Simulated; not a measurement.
# Neighbours in ZrS₂, shell by shell

ZrS₂, trigonal, space group P3̄m1 (No. 164), with a = 3.628 Å and c = 5.887 Å. This is the relaxed structure, by PBEsol.

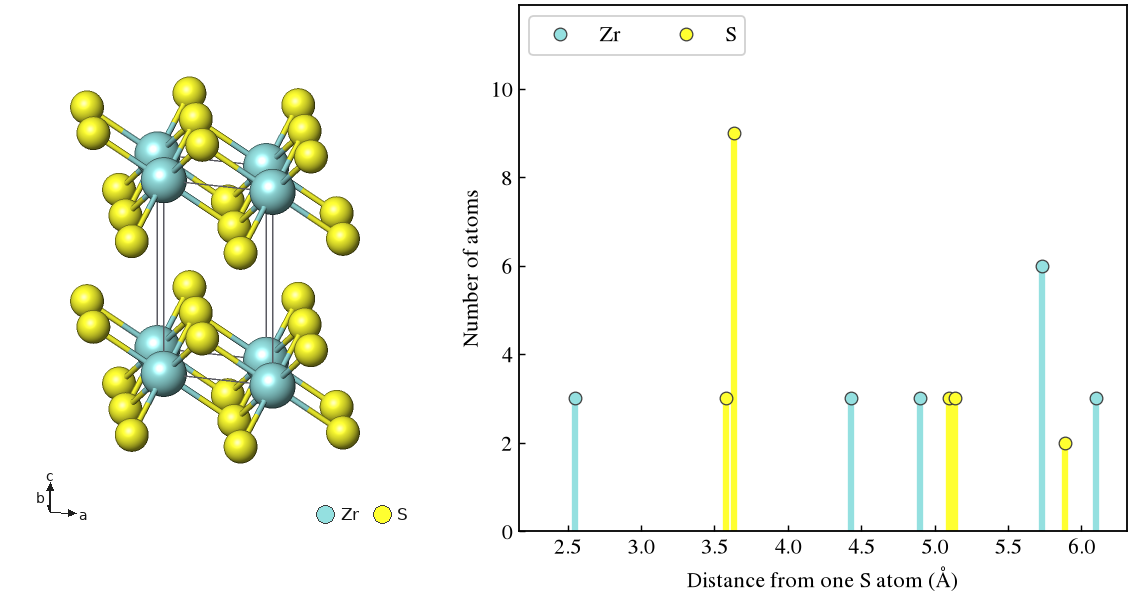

Counting outward from one S, the atoms come in shells: 3 Zr at 2.55 Å, 3 S at 3.58 Å, 9 S at 3.63 Å and 3 Zr at 4.43 Å. These are the distances at which a pair distribution function of the crystal peaks. The nearest other S atoms lie 3.58 Å away, 1.41 times as far as the first shell.

| distance (Å) | element | atoms |
| --- | --- | --- |
| 2.549 | Zr | 3 |
| 3.582 | S | 3 |
| 3.633 | S | 9 |
| 4.434 | Zr | 3 |
| 4.904 | Zr | 3 |
| 5.098 | S | 3 |
| 5.142 | S | 3 |
| 5.729 | Zr | 6 |
| 5.887 | S | 2 |
| 6.100 | Zr | 3 |

The run (cell relaxation, PBEsol, ZrS2, 3 atoms, k-mesh 9×9×4, cutoff 420 eV) took 11 s on 4 threads of Arm Neoverse N1, shared host.
